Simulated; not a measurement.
# Collinear magnetic orders of Co3Sn2S2

Wanted: the moments of Co3Sn2S2 and the energy of each order that was tried.

Program: an electronic-structure code. Level of theory: PBE; plane-wave spin-polarised DFT, collinear, PAW, self-consistent single point; PAW set soft_1. Results are calculated unless marked as measured.

### Step 1. The starting structure

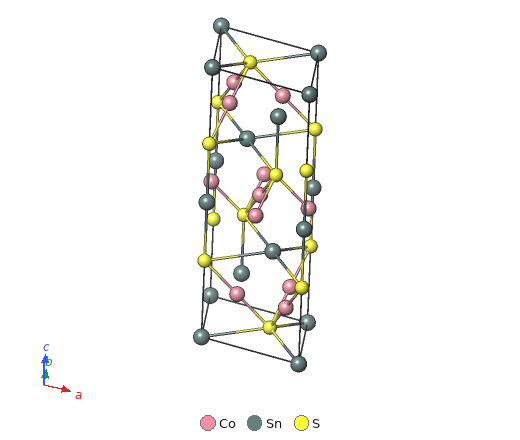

The cell as given, slightly off an axis (cobalt pink, tin teal, sulfur yellow). This picture shows the conventional cell, with its axes. Bonds to atoms that aren't drawn are left out. Some periodic images of atoms are drawn too.

### Step 2. Order 1, typed as ferro +++

The first start has every moment pointing the same way.

The input, input.yaml:

```yaml
crystal:
  lattice:
    - [2.678695, 1.5465452793, 4.3758]
    - [-2.678695, 1.5465452793, 4.3758]
    - [0.0, -3.0930905587, 4.3758]
  atoms:
    - { symbol: Co, position: [0.0, 0.0, 0.5], spin: 2.0 }
    - { symbol: Co, position: [0.5, 0.0, 0.0], spin: 2.0 }
    - { symbol: Co, position: [0.0, 0.5, 0.0], spin: 2.0 }
    - { symbol: Sn, position: [0.5, 0.5, 0.5] }
    - { symbol: Sn, position: [0.0, 0.0, 0.0] }
    - { symbol: S, position: [0.283, 0.283, 0.283] }
    - { symbol: S, position: [0.717, 0.717, 0.717] }
magnetization:
  spin_polarized: true
kpoints:
  mp_grid: { grid: [8, 8, 8] }
hamiltonian:
  xc: pbe
  pseudopotentials: { kind: paw, paw: { folder: soft_1 } }
scf:
  occupations: { method: fermi_dirac, width: 0.05 }
  lower_state_search: "off"
checkpoint:
  write: ground.run
  compress: false
  write_wavefunctions: false
  write_every: 100000
```

Started as:

```bash
$ dft run input.yaml --threads 8 --pin off --max-ram 15360MiB --backend cpu --events-out ev --progress --plain --runs-dir out
```

Numbers of over 12 decimals in the logs are rounded to 6 here.

Output:

```text
Engine: dft, aarch64-unknown-linux-gnu
Pseudopotentials: kind: paw
Pseudopotential: Co, paw, valence charge 17, recommended cutoff 420 eV (normal), soft_1/Co.paw
Pseudopotential: Sn, paw, valence charge 14, recommended cutoff 420 eV (normal), soft_1/Sn.paw
Pseudopotential: S, paw, valence charge 6, recommended cutoff 420 eV (normal), soft_1/S.paw
Functional definition: PBE
  parameter kappa = 0.804
  parameter beta = 0.066725
  exchange = pbe_x(kappa = kappa, mu = beta*pi^2/3)
  correlation = pbe_c(beta = beta)
Crystal: 7 atoms, lattice volume = 108.766 Å³
Basis set: ecut = 420 eV, 2109 PW (Γ)
Bands: 59, of which v1, the nominal top of the filled ones, is band 46 counted from 1 (45 counted from 0)
Symmetry: 12 space group operations
Space group: R-3m (ITA 166), of the structure as read, at distance tolerance 4.8e-5 Å
Magnetic group: BNS 166.97 (UNI 1327), of the structure as read, at distance tolerance 4.8e-5 Å
k-points: 65 of 512
Non-local potential: Co, projectors of the file, l = 0: 3, l = 1: 2, l = 2: 3, l = 3: 1
Non-local potential: Sn, projectors of the file, l = 0: 2, l = 1: 2, l = 2: 2, l = 3: 1
Non-local potential: S, projectors of the file, l = 0: 2, l = 1: 2, l = 2: 1
PAW form: soft (Blöchl's): semilocal exchange-correlation on the pseudo side does not see the compensation charge
PAW one-centre angular grid: Co, 590 points (default); XC on 64 Gauss nodes
PAW one-centre angular grid: Sn, 590 points (default); XC on 64 Gauss nodes
PAW one-centre angular grid: S, 110 points (default); XC on 64 Gauss nodes
Initial density: superposition of atomic densities (chi_scale 0.1, normalization cell, long waves kept (reshape's long-wave potential 0.01 eV rms))
Starting moments: Σ|m| = 6 μB on 3 of 7 sites
Initial wavefunctions: pseudopotential atomic-orbital guess
Functional: x = pbe(κ = 0.804, μ = 0.219515), c = pbe(β = 0.066725)
SCF iter   1: F=—  HF=-29242.638860 eV  |F-HF|=—  |Δ(HF+E_count)|=         —  Δρ=2.45e-1 (↑4.71e-2 ↓2.45e-1)  dr2=9.03e1  dr2_m=1.11e1  M=1.356 μB ∫|m|=1.620 μB  β_m=0.30  ethr=3.10e-3  ⟨swp⟩=7.9  Hψ=33193  notcnv=0  defer=54
preconditioner: auto → Kerker (q_TF=auto, 2.648 Å⁻¹)  [metal: Δε(μ)=0.015 eV  Ē_g=13.997 eV  σ=0.050 eV  W_gap=0.07  n_scr=26 (ndim 8)  ℏωp=29.1 eV  f_vac=0.000  D(μ)=3.66/eV (n_scr^D=26)]
spin=Collinear: Kerker preconditioning applied to the charge; magnetization (m = ρ↑ − ρ↓) channel mixes plain (no charge-response kernel on spin).
SCF iter   2: F=—  HF=-29235.973002 eV  |F-HF|=—  |Δ(HF+E_count)|=    6.67e0  Δρ=9.67e-2 (↑9.67e-2 ↓3.73e-2)  dr2=5.72e0  dr2_m=3.37e0  M=1.508 μB ∫|m|=2.414 μB  β_m=0.30  ethr=3.10e-3  ⟨swp⟩=3.5  Hψ=18341  notcnv=0  defer=646
SCF iter   3: F=—  HF=-29234.689995 eV  |F-HF|=—  |Δ(HF+E_count)|=    1.28e0  Δρ=6.72e-2 (↑3.81e-2 ↓6.72e-2)  dr2=6.45e0  dr2_m=2.41e0  M=1.235 μB ∫|m|=2.044 μB  β_m=0.30  ethr=3.10e-3  ⟨swp⟩=2.9  Hψ=14996  notcnv=0  defer=630
SCF iter   4: F=—  HF=-29233.621658 eV  |F-HF|=—  |Δ(HF+E_count)|=    1.07e0  Δρ=5.04e-2 (↑5.04e-2 ↓1.54e-2)  dr2=3.27e0  dr2_m=4.94e-1  M=1.801 μB ∫|m|=2.479 μB  β_m=0.30  ethr=3.10e-3  ⟨swp⟩=3.2  Hψ=13443  notcnv=0  defer=649
SCF iter   5: F=—  HF=-29233.423675 eV  |F-HF|=—  |Δ(HF+E_count)|=   1.98e-1  Δρ=3.73e-2 (↑3.73e-2 ↓2.23e-2)  dr2=2.80e-1  dr2_m=8.58e-1  M=1.221 μB ∫|m|=2.000 μB  β_m=0.30  ethr=3.10e-3  ⟨swp⟩=2.0  Hψ=9801  notcnv=0  defer=646
SCF iter   6: F=—  HF=-29233.479461 eV  |F-HF|=—  |Δ(HF+E_count)|=   5.58e-2  Δρ=3.06e-2 (↑3.06e-2 ↓1.88e-2)  dr2=2.07e-1  dr2_m=5.98e-1  M=1.105 μB ∫|m|=1.848 μB  β_m=0.30  ethr=3.08e-4  ⟨swp⟩=2.2  Hψ=10648  notcnv=0  defer=646
SCF iter   7: F=—  HF=-29233.473656 eV  |F-HF|=—  |Δ(HF+E_count)|=   5.81e-3  Δρ=2.48e-2 (↑1.62e-2 ↓2.48e-2)  dr2=6.33e-2  dr2_m=4.17e-1  M=1.027 μB ∫|m|=1.702 μB  β_m=0.30  ethr=2.27e-4  ⟨swp⟩=2.0  Hψ=9256  notcnv=0  defer=646
Mixer restart at iter 7: flushing history
spin-set hold released at iteration 7 (site moments contracting): the magnetisation degrees of freedom join the quasi-Newton model from the next iteration; the mixer history was flushed
SCF iter   8: F=—  HF=-29233.510422 eV  |F-HF|=—  |Δ(HF+E_count)|=   3.68e-2  Δρ=1.71e-2 (↑1.52e-2 ↓1.71e-2)  dr2=6.59e-3  dr2_m=2.59e-1  M=1.010 μB ∫|m|=1.618 μB  β_m=0.65  ethr=6.95e-5  ⟨swp⟩=2.0  Hψ=10571  notcnv=0  defer=645
SCF iter   9: F=—  HF=-29233.666348 eV  |F-HF|=—  |Δ(HF+E_count)|=   1.56e-1  Δρ=2.04e-2 (↑1.41e-2 ↓2.04e-2)  dr2=9.82e-1  dr2_m=1.01e-2  M=0.982 μB ∫|m|=1.360 μB  β_m=0.25  ethr=7.24e-6  ⟨swp⟩=3.5  Hψ=16751  notcnv=0  defer=645  recentre
SCF iter  10: F=—  HF=-29233.552453 eV  |F-HF|=—  |Δ(HF+E_count)|=   1.14e-1  Δρ=7.50e-3 (↑7.50e-3 ↓7.18e-3)  dr2=1.16e-3  dr2_m=5.36e-2  M=0.996 μB ∫|m|=1.447 μB  β_m=0.64  ethr=7.24e-6  ⟨swp⟩=3.1  Hψ=17303  notcnv=0  defer=645
SCF iter  11: F=—  HF=-29233.561923 eV  |F-HF|=—  |Δ(HF+E_count)|=   9.47e-3  Δρ=1.54e-3 (↑1.54e-3 ↓2.62e-4)  dr2=2.01e-3  dr2_m=4.97e-4  M=0.975 μB ∫|m|=1.288 μB  β_m=0.82  ethr=1.27e-6  ⟨swp⟩=2.6  Hψ=14901  notcnv=0  defer=645
SCF iter  12: F=—  HF=-29233.562585 eV  |F-HF|=—  |Δ(HF+E_count)|=   6.61e-4  Δρ=1.09e-3 (↑1.09e-3 ↓7.69e-4)  dr2=2.83e-3  dr2_m=2.88e-5  M=0.970 μB ∫|m|=1.256 μB  β_m=0.91  ethr=1.27e-6  ⟨swp⟩=2.2  Hψ=9054  notcnv=0  defer=645
SCF iter  13: F=—  HF=-29233.562330 eV  |F-HF|=—  |Δ(HF+E_count)|=   2.55e-4  Δρ=1.91e-4 (↑9.71e-5 ↓1.91e-4)  dr2=7.69e-5  dr2_m=2.85e-6  M=0.968 μB ∫|m|=1.247 μB  β_m=0.95  ethr=1.27e-6  ⟨swp⟩=2.0  Hψ=8857  notcnv=0  defer=645
SCF iter  14: F=—  HF=-29233.562326 eV  |F-HF|=—  |Δ(HF+E_count)|=   4.59e-6  Δρ=1.09e-4 (↑7.08e-5 ↓1.09e-4)  dr2=3.04e-5  dr2_m=5.01e-7  M=0.968 μB ∫|m|=1.245 μB  β_m=0.97  ethr=8.45e-8  ⟨swp⟩=1.5  Hψ=7416  notcnv=0  defer=645
SCF iter  15: F=—  HF=-29233.562323 eV  |F-HF|=—  |Δ(HF+E_count)|=   2.50e-6  Δρ=1.16e-5 (↑1.16e-5 ↓7.12e-6)  dr2=2.50e-7  dr2_m=2.63e-8  M=0.967 μB ∫|m|=1.243 μB  β_m=0.90  ethr=3.34e-8  ⟨swp⟩=1.8  Hψ=7896  notcnv=0  defer=645
iter 16 did not close the SCF: its close was put off for a magnetic moment that had not settled (scf_convergence_deferred on its scf_iter line)
SCF iter  16: F=-29233.562323 eV  HF=-29233.562323 eV  |F-HF|=1.16e-8  |Δ(HF+E_count)|=   5.28e-8  Δρ=6.03e-6 (↑1.92e-6 ↓6.03e-6)  dr2=2.43e-8  dr2_m=1.23e-8  M=0.967 μB ∫|m|=1.243 μB  β_m=0.95  ethr=1.10e-10  ⟨swp⟩=3.7  Hψ=20237  notcnv=0
SCF iter  17: F=-29233.562323 eV  HF=-29233.562323 eV  |F-HF|=5.53e-10  |Δ(HF+E_count)|=   5.20e-9  Δρ=1.33e-6 (↑1.33e-6 ↓9.61e-7)  dr2=1.54e-9  dr2_m=1.06e-9  M=0.967 μB ∫|m|=1.243 μB  ethr=2.67e-11  ⟨swp⟩=1.1  Hψ=16568  notcnv=0
SCF 1 converged in 17 iterations: F = -29233.562323 eV  dr2 = 1.54e-9
  greatest PAW one-centre occupation: 1.001 electrons in one spin orbital (limit 2), on the Co atom at site 2 (counted from 0), in its partial waves of l = 1
SCF converged after 17 iterations
Magnetization: 0.9673 μB (45.9836 up, 45.0164 down)
Absolute magnetization: 1.2433 μB (∫|ρ↑−ρ↓|, with the PAW one-centre terms)
Spin contamination: 0.0284 ħ² per cell (⟨S²⟩ above its minimum at these occupations)
Per-site moments (μB) at R_I (Å): [(0.343502, 0.896559), (0.343502, 0.896559), (0.343502, 0.896559), (-0.0045097, 1.104962), (-0.010479, 1.105216), (0.007068, 0.896559), (0.007068, 0.896559)]
Free energy (F): -29233.562323 eV
Harris-Foulkes:  -29233.562323 eV  (|F-HF|=5.53e-10)
Internal energy: -29233.538859 eV  (E = F + TS)
E sigma→0 (E₀):  -29233.550591 eV
Entropy (-TS):   -0.023464 eV (-3.352 meV/atom)
Fermi energy:    14.137311 eV
--- Per-component energies (eV) ---
  E_band       = -960.024179
  E_kinetic    = 1438.336375
  E_local      = -13188.364177  (includes V_loc(G=0)·N_el)
  E_nonlocal   = 1677.051966
  E_hartree    = 6080.922792
  E_xc         = -708.485236
  E_vxc        = -685.543175  (∫ρ·V_xc dr)
  E_paw        = -14688.754416  (= ΣΔE_a)
  E_vpaw       = -2363.347480  (= ΣTr[D̂ρ^β])
  E_aug_tail   = 0.000552  (compensation charges beyond the density's cutoff)
  E_ewald      = -9844.246716
  E_smearing   = -0.023464  (= −TS)
  E_closure    = 0.000000  (closes the sum)
  Σ components = -29233.562323   (vs F -29233.562323, Δ=0.00e0)
```

Wall time 12 s (8 threads of Arm Neoverse V1, shared host); peak memory 0.93 GiB.

Reading the cycles: dr2 is the Hartree energy of the density residual (eV), the measure of convergence; HF is the Harris–Foulkes estimate of the energy, which meets the free energy F at convergence.

Site moment by atom:

```tsv
atom	site moment (μB)
Co1	0.344
Co2	0.344
Co3	0.344
Sn4	-0.005
Sn5	-0.010
S6	0.007
S7	0.007
```

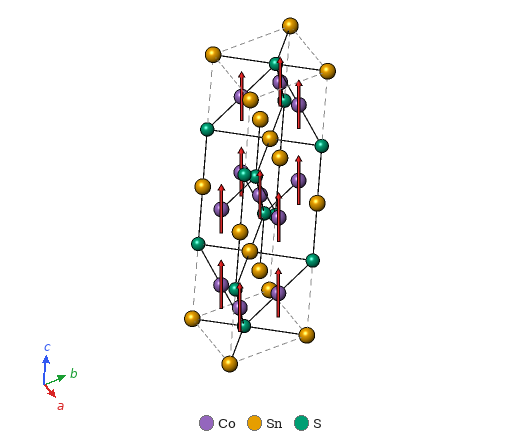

Site moment as arrows, the longest 0.344 μB. Up and down stand for the sign. Arrows give size and sign along the axis of quantisation, drawn up and down the page. Bonds to atoms that aren't drawn are left out. Some periodic images of atoms are drawn too.

The run ends ferromagnetic, with moments up to 0.344 μB.

### Step 3. Order 2, typed as antiferro q=(0,0,1/2) +−+−+−

Wavevectors q are in fractions of the reciprocal vectors of the first cell as typed.

Opposed moments come next; the k mesh has the same density, so that energies compare.

This order needs a doubled cell of 14 atoms.

input.yaml, the sections that differ from step 2:

```yaml
crystal:
  lattice:
    - [2.678695, 1.5465452793, 4.3758]
    - [-2.678695, 1.5465452793, 4.3758]
    - [0.0, -6.1861811174, 8.7516]
  atoms:
    - { symbol: Co, position: [0.0, 0.0, 0.25], spin: 2.0 }
    - { symbol: Co, position: [0.0, 0.0, 0.75], spin: -2.0 }
    - { symbol: Co, position: [0.5, 0.0, 0.0], spin: 2.0 }
    - { symbol: Co, position: [0.5, 0.0, 0.5], spin: -2.0 }
    - { symbol: Co, position: [0.0, 0.5, 0.0], spin: 2.0 }
    - { symbol: Co, position: [0.0, 0.5, 0.5], spin: -2.0 }
    - { symbol: Sn, position: [0.5, 0.5, 0.25] }
    - { symbol: Sn, position: [0.5, 0.5, 0.75] }
    - { symbol: Sn, position: [0.0, 0.0, 0.0] }
    - { symbol: Sn, position: [0.0, 0.0, 0.5] }
    - { symbol: S, position: [0.283, 0.283, 0.1415] }
    - { symbol: S, position: [0.283, 0.283, 0.6415] }
    - { symbol: S, position: [0.717, 0.717, 0.3585] }
    - { symbol: S, position: [0.717, 0.717, 0.8585] }
kpoints:
  mp_grid: { grid: [8, 8, 4] }
output:
  write_density: true
  write_potential: true
  elf: true
  volumetric_format: npy
# magnetization, hamiltonian, scf, checkpoint: as in step 2
```

Output:

```text
[...]
Crystal: 14 atoms, lattice volume = 217.533 Å³
Basis set: ecut = 420 eV, 4229 PW (Γ)
Bands: 117, of which v1, the nominal top of the filled ones, is band 91 counted from 1 (90 counted from 0)
Symmetry: 2 space group operations
[...]
k-points: 78 of 256 (time reversal used)
[...]
Starting moments: Σ|m| = 12 μB on 6 of 14 sites
Starting magnetic order: antiferromagnet; a translation exchanges its spin sublattices: spin-degenerate at every k-point
[...]
SCF iter   1: F=—  HF=-58485.249312 eV  |F-HF|=—  |Δ(HF+E_count)|=         —  Δρ=1.77e-1 (↑1.77e-1 ↓1.77e-1)  dr2=1.81e2  dr2_m=2.28e1  M=0.000 μB ∫|m|=3.152 μB  β_m=0.30  ethr=3.10e-3  ⟨swp⟩=6.3  Hψ=37348  notcnv=0  defer=596
[...]
SCF iter  27: F=-58467.067515 eV  HF=-58467.067516 eV  |F-HF|=6.81e-8  |Δ(HF+E_count)|=   3.89e-9  Δρ=3.02e-6 (↑3.02e-6 ↓3.02e-6)  dr2=7.19e-8  dr2_m=6.98e-11  M=0.000 μB ∫|m|=0.681 μB  ethr=5.78e-12  ⟨swp⟩=1.4  Hψ=20591  notcnv=0
SCF 1 converged in 27 iterations: F = -58467.067515 eV  dr2 = 7.19e-8
[...]
SCF converged after 27 iterations
Magnetization: 0.0000 μB (91.0000 up, 91.0000 down)
Absolute magnetization: 0.6831 μB (∫|ρ↑−ρ↓|, with the PAW one-centre terms)
[...]
Per-site moments (μB) at R_I (Å): [(5.521572732973165e-6, 0.896559), (-5.5215727329721655e-6, 0.896559), (0.140168, 0.896559), (-0.140168, 0.896559), (0.140168, 0.896559), (-0.140168, 0.896559), (-6.938368208468257e-8, 1.1049616875), (6.938368208531216e-8, 1.1049616875), (-0.00255186, 1.105216), (0.00255186, 1.105216), (0.00272099, 0.896559), (-0.00272099, 0.896559), (-0.00272083, 0.896559), (0.00272083, 0.896559)]
Free energy (F): -58467.067515 eV
[...]
Internal energy: -58466.967524 eV  (E = F + TS)
E sigma→0 (E₀):  -58467.017520 eV
Entropy (-TS):   -0.099992 eV (-7.142 meV/atom)
Fermi energy:    14.168767 eV
[...]
--- Band table (eV; the first three rows and the last of 156) ---
  k-point 0 ↑: bands = [... 87 lower, 13.3512, 13.3673, 13.7810, 14.1152, 14.2492, 14.3001, 14.3145, 14.4188, ... 22 higher]
  k-point 1 ↑: bands = [... 87 lower, 13.3800, 13.4003, 13.6156, 14.1471, 14.1844, 14.3163, 14.3530, 14.5480, ... 22 higher]
  k-point 2 ↑: bands = [... 87 lower, 13.4308, 13.4344, 13.4665, 14.2210, 14.2292, 14.2606, 14.4326, 14.5433, ... 22 higher]
  k-point 77 ↓: bands = [... 87 lower, 13.5049, 13.5148, 13.5598, 14.1212, 14.3667, 14.5893, 14.6611, 15.4899, ... 22 higher]
```

The job ended after 93 s (8 threads; peak memory 2.7 GiB; 12 min of CPU time).

Site moment by atom:

```tsv
atom	site moment (μB)
Co1	0.000
Co2	0.000
Co3	0.140
Co4	-0.140
Co5	0.140
Co6	-0.140
Sn7	0.000
Sn8	0.000
Sn9	-0.003
Sn10	0.003
S11	0.003
S12	-0.003
S13	-0.003
S14	0.003
```

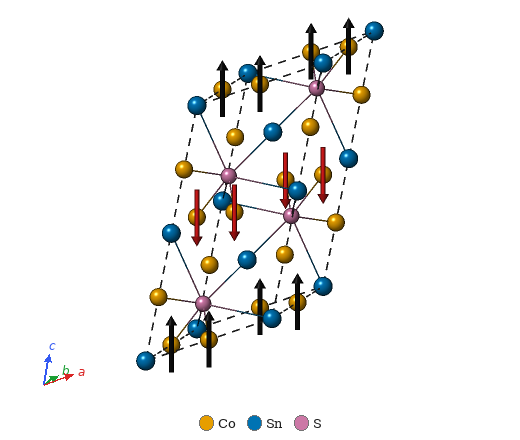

Site moment as arrows, the longest 0.140 μB. Up and down stand for the sign. Arrows give size and sign along the axis of quantisation, drawn up and down the page. The two directions have two colours. Bonds to atoms that aren't drawn are left out. Some periodic images of atoms are drawn too.

The run ends non-magnetic by the rule used here (no moment over 0.15 μB; the largest is 0.140), 4.08 meV an atom above the first run in free energy.

### Step 4. Start 3: antiferro q=(0,1/2,1/2) +−+−−+

A self-consistent run from these starting moments shows which magnetic state they lead to.

The cell is doubled to 14 atoms to hold this order.

This run holds the same structure in another cell (b 5.359 → 10.717 Å, c 10.717 → 9.282 Å, α 60.0 → 30.0°, β 60.0 → 54.7°).

input.yaml, the sections that differ from step 3:

```yaml
crystal:
  lattice:
    - [2.678695, 1.5465452793, 4.3758]
    - [-5.35739, 3.0930905586, 8.7516]
    - [-2.678695, -1.5465452794, 8.7516]
  atoms:
    - { symbol: Co, position: [0.0, 0.75, 0.5], spin: 2.0 }
    - { symbol: Co, position: [0.0, 0.25, 0.5], spin: -2.0 }
    - { symbol: Co, position: [0.5, 0.0, 0.0], spin: 2.0 }
    - { symbol: Co, position: [0.5, 0.5, 0.0], spin: -2.0 }
    - { symbol: Co, position: [0.0, 0.25, 0.0], spin: -2.0 }
    - { symbol: Co, position: [0.0, 0.75, 0.0], spin: 2.0 }
    - { symbol: Sn, position: [0.5, 0.0, 0.5] }
    - { symbol: Sn, position: [0.5, 0.5, 0.5] }
    - { symbol: Sn, position: [0.0, 0.0, 0.0] }
    - { symbol: Sn, position: [0.0, 0.5, 0.0] }
    - { symbol: S, position: [0.283, 0.0, 0.283] }
    - { symbol: S, position: [0.283, 0.5, 0.283] }
    - { symbol: S, position: [0.717, 0.0, 0.717] }
    - { symbol: S, position: [0.717, 0.5, 0.717] }
kpoints:
  mp_grid: { grid: [8, 4, 8] }
# magnetization, hamiltonian, scf, checkpoint: as in step 3
# output: removed
```

Output:

```text
[...]
Free energy (F): -58467.066779 eV
[...]
Internal energy: -58466.961908 eV  (E = F + TS)
E sigma→0 (E₀):  -58467.014343 eV
Entropy (-TS):   -0.104871 eV (-7.491 meV/atom)
Fermi energy:    14.173182 eV
[...]
[key lines of the parts left out:]
SCF converged after 23 iterations
Magnetization: 0.0000 μB (91.0000 up, 91.0000 down)
```

Run time: 65 s. Hardware: 8 threads; peak memory 2.8 GiB; 8.5 min of CPU time.

The site moment vanishes on all atoms.

The run ends non-magnetic by the rule used here (no moment over 0.15 μB; the largest is 0.000), 4.13 meV an atom above the first run in free energy.

### Step 5. Order 4, typed as antiferro q=(1/2,1/2,1/2) +−+−+−

A self-consistent run from these starting moments shows which magnetic state they lead to.

This order needs a doubled cell of 14 atoms.

This run holds the same structure in another cell (a 5.359 → 10.717 Å, b 10.717 → 9.282 Å, α 30.0 → 33.5°, β 54.7 → 30.0°, γ 60.0 → 30.0°).

input.yaml, the sections that differ from step 4:

```yaml
crystal:
  lattice:
    - [5.35739, 3.0930905586, 8.7516]
    - [0.0, 3.0930905586, 8.7516]
    - [2.678695, -1.5465452794, 8.7516]
  atoms:
    - { symbol: Co, position: [0.75, 0.0, 0.5], spin: 2.0 }
    - { symbol: Co, position: [0.25, 0.0, 0.5], spin: -2.0 }
    - { symbol: Co, position: [0.25, 0.0, 0.0], spin: 2.0 }
    - { symbol: Co, position: [0.75, 0.0, 0.0], spin: -2.0 }
    - { symbol: Co, position: [0.75, 0.5, 0.0], spin: 2.0 }
    - { symbol: Co, position: [0.25, 0.5, 0.0], spin: -2.0 }
    - { symbol: Sn, position: [0.75, 0.5, 0.5] }
    - { symbol: Sn, position: [0.25, 0.5, 0.5] }
    - { symbol: Sn, position: [0.0, 0.0, 0.0] }
    - { symbol: Sn, position: [0.5, 0.0, 0.0] }
    - { symbol: S, position: [0.8585, 0.283, 0.283] }
    - { symbol: S, position: [0.3585, 0.283, 0.283] }
    - { symbol: S, position: [0.6415, 0.717, 0.717] }
    - { symbol: S, position: [0.1415, 0.717, 0.717] }
kpoints:
  mp_grid: { grid: [4, 8, 8] }
# magnetization, hamiltonian, scf, checkpoint: as in step 4
```

Output:

```text
[...]
Crystal: 14 atoms, lattice volume = 217.533 Å³
Basis set: ecut = 420 eV, 4229 PW (Γ), FFT grids on a1−a3, a2−a3, a3
Bands: 117, of which v1, the nominal top of the filled ones, is band 91 counted from 1 (90 counted from 0)
Symmetry: 12 space group operations
[...]
k-points: 35 of 256
[...]
Starting moments: Σ|m| = 12 μB on 6 of 14 sites
[...]
Free energy (F): -58467.077489 eV
[...]
Internal energy: -58466.985579 eV  (E = F + TS)
E sigma→0 (E₀):  -58467.031534 eV
Entropy (-TS):   -0.091909 eV (-6.565 meV/atom)
Fermi energy:    14.152747 eV
[...]
[key lines of the parts left out:]
SCF converged after 18 iterations
Magnetization: 0.0000 μB (91.0000 up, 91.0000 down)
```

It took 13 s on 8 threads; peak memory 1.9 GiB.

The run ends antiferromagnetic, with moments up to 0.220 μB, 3.37 meV an atom above the first run in free energy.

(Part 1 of 2 ends here.)

[Logs and program files are shortened in this print: banners, set-up blocks, solver, clock and traceback lines can be left out without a mark of their own.]

[Logs are printed without paths, hosts, clocks, repeated set-up lines and the standing remarks that a program may print on its own settings, such as how far it seeks lower states.]

[Hosts, paths, dates, database ids (printed as entryN), source tags and the programs' standing remarks are cut or masked in the printed files.]

[Where a cell is said to come from a database of computed structures, the database is the Materials Project.]
